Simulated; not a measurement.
**Li: density, localisation and related maps**

The calculation's input:

```
crystal:
  lattice:
    - [-1.68212044852, 1.68212044852, 1.68212044852]
    - [1.68212044852, -1.68212044852, 1.68212044852]
    - [1.68212044852, 1.68212044852, -1.68212044852]
  atoms:
    - { symbol: Li, position: [0.0, 0.0, 0.0] }
kpoints:
  mp_grid: { grid: [22, 22, 22] }
scf:
  occupations: { method: fermi_dirac, width: 0.08 }
hamiltonian:
  xc: lda
  pseudopotentials: { kind: paw }
relax:
  f_tol: 0.002
  max_steps: 80
  cell: { p_target: 10 }
output:
  forces: true
  stress: true
  write_density: true
  write_potential: true
  elf: true
  volumetric_format: npy
```

Launched as:

```sh
dft run input.yaml --threads 1 --pin off --max-ram 3072MiB --backend cpu --events-out ev --progress --plain --runs-dir out
```

Below, planes, directions and counts refer to the conventional cell (a = 2.98 Å, b = 2.98 Å, c = 2.98 Å, α = 90.00°, β = 90.00°, γ = 90.00°).

The fields are those of the run's last geometry, not of the input's.

Space group Im-3m; computed pressure about 10 GPa in this cell; computed without spin polarisation.

The calculation used DFT, LDA, PAW with the program's default frozen-core files, scalar-relativistic; relaxation of cell and atoms.

In a PAW calculation such maps are meaningful between the atoms, not at the nuclei.

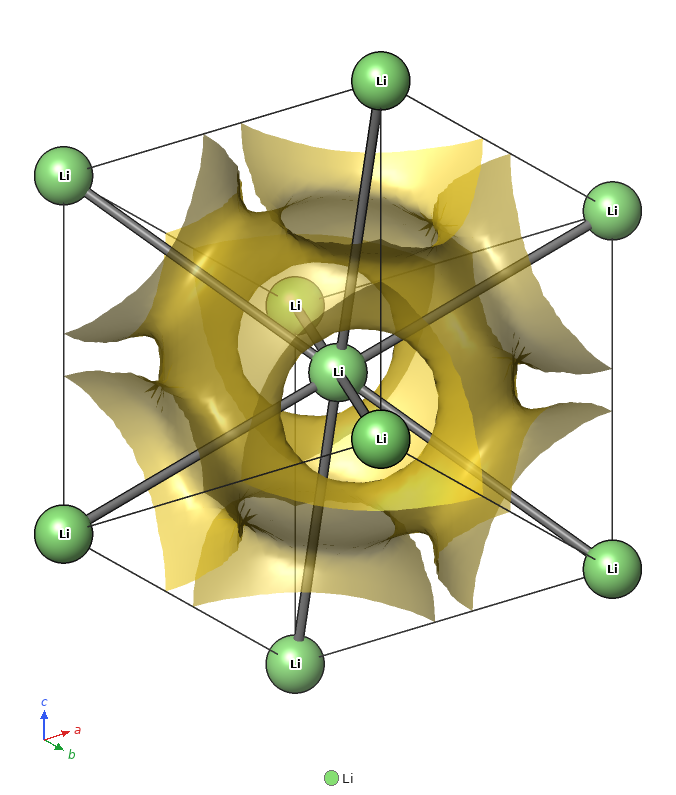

Figure 1. Isosurface of the ELF at 0.6 (yellow), seen at an oblique angle. Core shells and regions of very low density are left out. Sticks mark near contacts.

Identify the bonds, lone pairs and shells in this picture.

At this value the surface marks out one network that runs through the whole crystal, counted in one cell of 2 atoms. Any copies at cell faces, edges or corners count once. There are no localised bonds or lone pairs at this value. Profiles from the grid: Li–Li (2.58 Å): the ELF is about 0.40 at the midpoint.

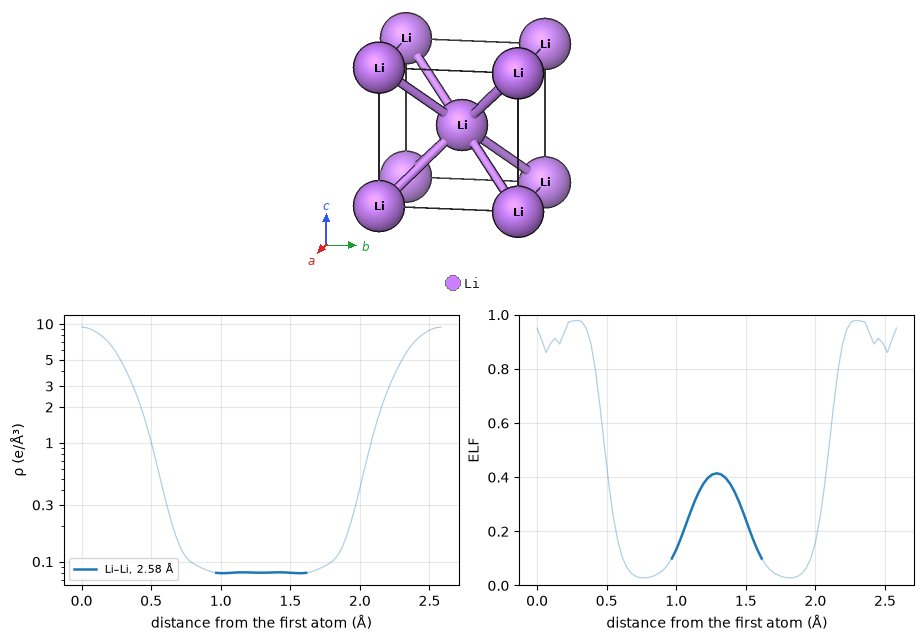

Figure 2. Valence pseudo-density and electron localisation function along straight lines between neighbouring atoms. Thin, pale parts lie inside the atomic spheres. The structure is drawn too.

What can be read from the curves?

Li–Li (2.58 Å): ρ is about 0.08 e/Å³ halfway; the ELF is about 0.40 at the midpoint.

Does the calculation make it a metal, or give it a gap?

It is gapless in this calculation (a metal or semimetal).

Cost: the LDA relaxation behind this needed 9.7 s of wall time on one thread of Arm Neoverse V2, with a peak memory of 0.32 GiB. The host was shared, and the program was a development build.
